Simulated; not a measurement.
# Mg_i in MgH₂: formation energy and charge states

A Mg interstitial, placed in a void with 5 neighbours (Mg_i) in MgH₂ (P4₂/mnm), in a supercell of 72 atoms, by PBEsol. Zero on the horizontal axis is the valence edge.

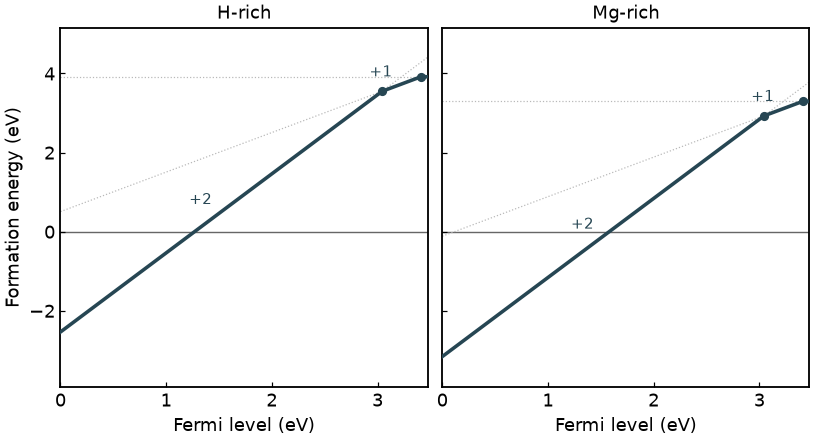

From the valence edge to the conduction edge the lowest charge state goes +2 → +1 → 0. The transition levels are ε(+2/+1) = 3.04 eV and ε(+1/0) = 3.41 eV, counted from the valence edge. ε(+1/0) lies so close to a band edge that a cell of 72 atoms can't tell it from a shallow level. Going from H-rich to Mg-rich conditions lowers all formation energies by 0.62 eV and leaves the transition levels where they are. Dotted lines continue the other charge states. Under H-rich and Mg-rich conditions the energy falls below zero for some positions of the Fermi level, where the crystal would take up the defect by itself. Each limit is set by that element alone; where another compound of these elements is stable, the true range is narrower. Charge states from +2 to −1 were run. In charge state −1 carriers would sit in a band of the host, so it is left out. Only this site was run; in some charge states another one may be lower. Charged states carry corrections for the periodic images and the potential's zero, of up to 1.28 eV. PBEsol gives a gap of 3.47 eV, probably less than the measured one, and it can misplace deep levels by an eV or more.

Values given without a source come from calculations.

Wall times in the study that this comes from, which may hold more runs than are used here, all on 4 threads of Arm Neoverse V1, shared host:

| run | level | formula | atoms | charge | k-mesh | cutoff | runs | wall time |
| --- | --- | --- | --- | --- | --- | --- | --- | --- |
| relaxation of atoms | PBEsol, spin-polarised | Mg25H48 | 73 | -1 | 1×1×1 | 420 eV | 1 | 1.8 min |
| relaxation of atoms | PBEsol | Mg25H48 | 73 | 0 | 1×1×1 | 420 eV | 1 | 47 s |
| relaxation of atoms | PBEsol, spin-polarised | Mg25H48 | 73 | +1 | 1×1×1 | 420 eV | 1 | 70 s |
| relaxation of atoms | PBEsol | Mg25H48 | 73 | +2 | 1×1×1 | 420 eV | 1 | 34 s |
| relaxation of atoms | PBEsol, spin-polarised | Mg25H48 | 73 | 0 | 1×1×1 | 420 eV | 1 | 2.1 min |
| relaxation of atoms | PBEsol | MgH2 | 18 | 0 | 2×2×1 | 420 eV | 1 | 1 s |
| SCF and bands | PBEsol | MgH2 | 6 | 0 | 6×6×9 | 420 eV | 2 | 2.7 s each |
| SCF and fields at the nuclei, from a saved state | PBEsol, spin-polarised | Mg25H48 | 73 | -1 | 2×2×2 | 420 eV | 1 | 1.7 min |
| SCF, from a saved state | PBEsol | Mg25H48 | 73 | 0 | 2×2×2 | 420 eV | 4 | 34 to 45 s each |
| SCF and fields at the nuclei, from a saved state | PBEsol, spin-polarised | Mg25H48 | 73 | +1 | 2×2×2 | 420 eV | 1 | 1.9 min |
| SCF, from a saved state | PBEsol | Mg25H48 | 73 | +2 | 2×2×2 | 420 eV | 1 | 39 s |
| SCF and fields at the nuclei, from a saved state | PBEsol, spin-polarised | Mg25H48 | 73 | 0 | 2×2×2 | 420 eV | 1 | 1.7 min |
| SCF | PBEsol | MgH2 | 18 | 0 | 4×4×2 | 420 eV | 1 | 0.69 s |
| place-levels (post-processing) | PBEsol | Mg25H48 | 73 | 0 | – | – | 1 | 0.52 s |

Each time is that of one step. Some steps read the files of earlier runs, which need not all be listed here.
